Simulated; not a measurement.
# A wrong correction and its price: Ba_Li in BaLiF₃

Ba on a Li site (Ba_Li) in BaLiF₃ (Pm3̄m), in a supercell of 80 atoms. The energies are PBEsol results of an electronic-structure code. The same total energies are turned into formation energies twice: with the image charges screened by the host's static dielectric constant, and with the electronic dielectric constant.

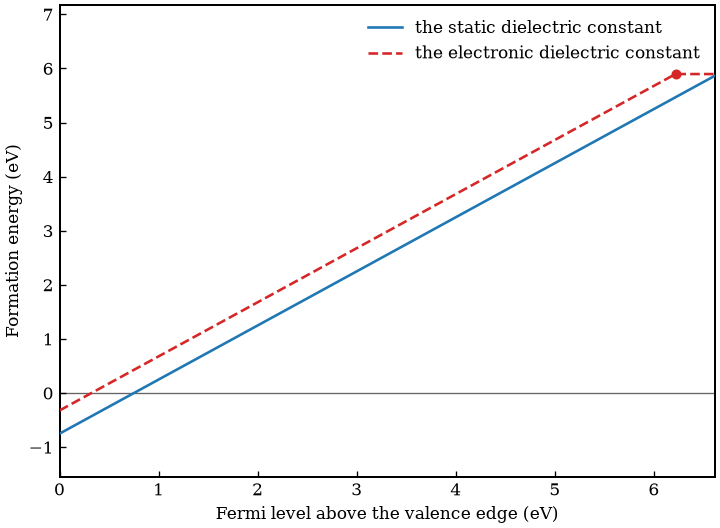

| charge state | static dielectric constant (eV) | the electronic dielectric constant (eV) | difference (eV) |
| --- | --- | --- | --- |
| +1 | −0.75 | −0.32 | 0.43 |
| 0 | 5.90 | 5.90 | 0.00 |

The ions were relaxed, so their share of the screening is missing; the state +1 shifts up by 0.43 eV, while the neutral one stays. The lowest states through the gap then read +1 → 0 in place of +1. Energies are for the Fermi level at the valence edge, with pure elements as references.

Unless a measurement is named, the values are calculated.

Wall times in the study that this comes from, which may hold more runs than are used here, all on 4 threads of Arm Neoverse V2, shared host:

| run | level | formula | atoms | charge | k-mesh | cutoff | runs | wall time |
| --- | --- | --- | --- | --- | --- | --- | --- | --- |
| relaxation of atoms | PBEsol, spin-polarised | Ba17Li15F48 | 80 | 0 | 1×1×1 | 420 eV | 1 | 11 min |
| relaxation of atoms | PBEsol | Ba17Li15F48 | 80 | +1 | 1×1×1 | 420 eV | 1 | 2.7 min |
| SCF | PBEsol | BaLiF3 | 10 in the unit cell | 0 | 1×1×1 | 420 eV | 1 | 14 s |
| SCF and bands | PBEsol | BaLiF3 | 5 | 0 | 7×7×7 | 420 eV | 2 | 1.2 s each |
| SCF and fields at the nuclei, from a saved state | PBEsol, spin-polarised | Ba17Li15F48 | 80 | 0 | 2×2×2 | 420 eV | 1 | 6.1 min |
| SCF, from a saved state | PBEsol | Ba17Li15F48 | 80 | +1 | 2×2×2 | 420 eV | 1 | 1.8 min |
| SCF, from a saved state | PBEsol, spin-polarised | Ba17Li15F48 | 80 | 0 | 2×2×2 | 420 eV | 1 | 6.5 min |
| SCF | PBEsol | BaLiF3 | 80 | 0 | 2×2×2 | 420 eV | 1 | 25 s |
| place-levels (post-processing) | PBEsol | Ba17Li15F48 | 80 | 0 | – | – | 1 | 0.19 s |
| place-levels (post-processing) (altered settings) | PBEsol | Ba17Li15F48 | 80 | 0 | – | – | 1 | 0.19 s |

Each time is that of one step. Some steps read the files of earlier runs, which need not all be listed here.
